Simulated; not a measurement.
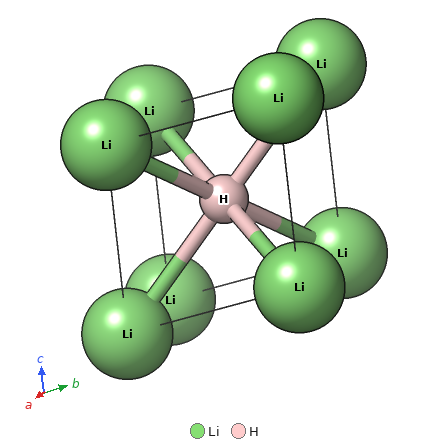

System: LiH, space group Fm-3m (No. 225). The picture shows the cell.

Starting cell:
```xyz
2
Lattice="0.0000 2.0325 2.0325 2.0325 0.0000 2.0325 2.0325 2.0325 0.0000" Properties=species:S:1:pos:R:3 pbc="T T T"
Li    0.0000    0.0000    0.0000
H     2.0325    2.0325    2.0325
```

Calculation: biaxial strain in the xy plane and strain along z of a crystal, fractional coordinates fixed, by plane-wave density functional theory with PAW datasets, free energies less that of the undisturbed cell, pressure positive in compression. Level: r2SCAN, no spin polarisation.

| setting | value |
| --- | --- |
| wave cutoff | 500 eV |
| k mesh | 10×10×10 |
| occupations | Gaussian |
| smearing width | 0.05 eV |
| k shift | (0, 0, 0) (mesh steps) |
| start | as given |

Describe the result: the map of the energy change and pressure over strain zz and strain xx = yy. The grid: strain zz −0.05, −0.025, 0, 0.025, 0.05 ; strain xx = yy −0.05, −0.025, 0, 0.025, 0.05.

At the origin a neighbouring grid point lies 0.95 meV/atom lower, so the given structure isn't at the minimum of this landscape. The energy change is least, −0.95 meV/atom, at strain zz of 0 and strain xx = yy of −0.025, and largest, 28.55 meV/atom, at strain zz of 0.05 and strain xx = yy of 0.05. Near the origin the softest direction lies along strain zz, turned by about 14° so that strain xx = yy takes the opposite sign; the curvature across the valley is 2.7 times that along it. The pressure is least, −5.02 GPa, at strain zz of 0.05 and strain xx = yy of 0.05, and largest, 4.76 GPa, at strain zz of −0.05 and strain xx = yy of −0.05.

Energy change (meV/atom); rows strain xx = yy, columns strain zz:
```csv
,-0.05,-0.025,0,0.025,0.05
-0.05,9.68,5.80,4.92,6.43,9.81
-0.025,2.28,-0.82,-0.95,1.29,5.38
0,1.57,-0.69,0.00,3.02,7.87
0.025,6.25,4.89,6.45,10.31,15.97
0.05,15.21,14.81,17.29,22.04,28.55
```

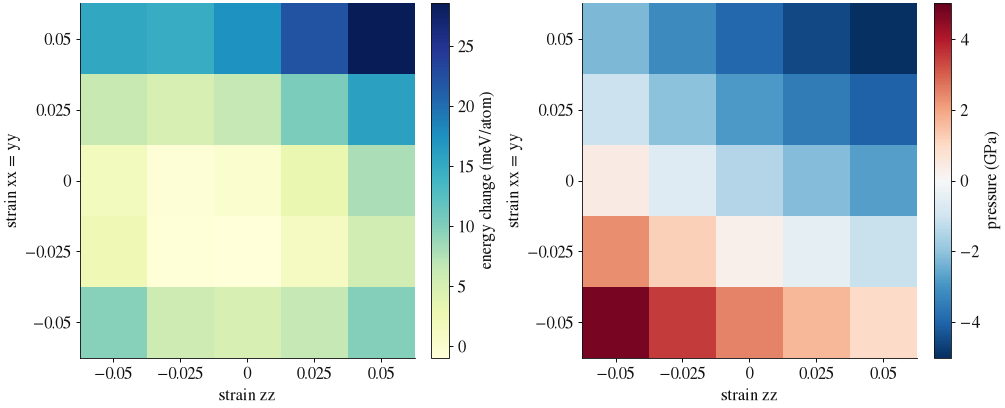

Keep in mind: reference crystal is not relaxed.

Cost: 25 of the runs behind this (r2SCAN single point; inputs of 2 atoms) needed 1.3 to 4 s of wall time each (median 2.7 s), on one thread of Arm Neoverse V1 or virtual AMD Turin (Zen 5). Launch command: `dft run input.yaml --threads 1 --pin off --max-ram 2560MiB --backend cpu --events-out ev --progress --plain --runs-dir out`. The hosts were shared with other jobs. The program was a development build.
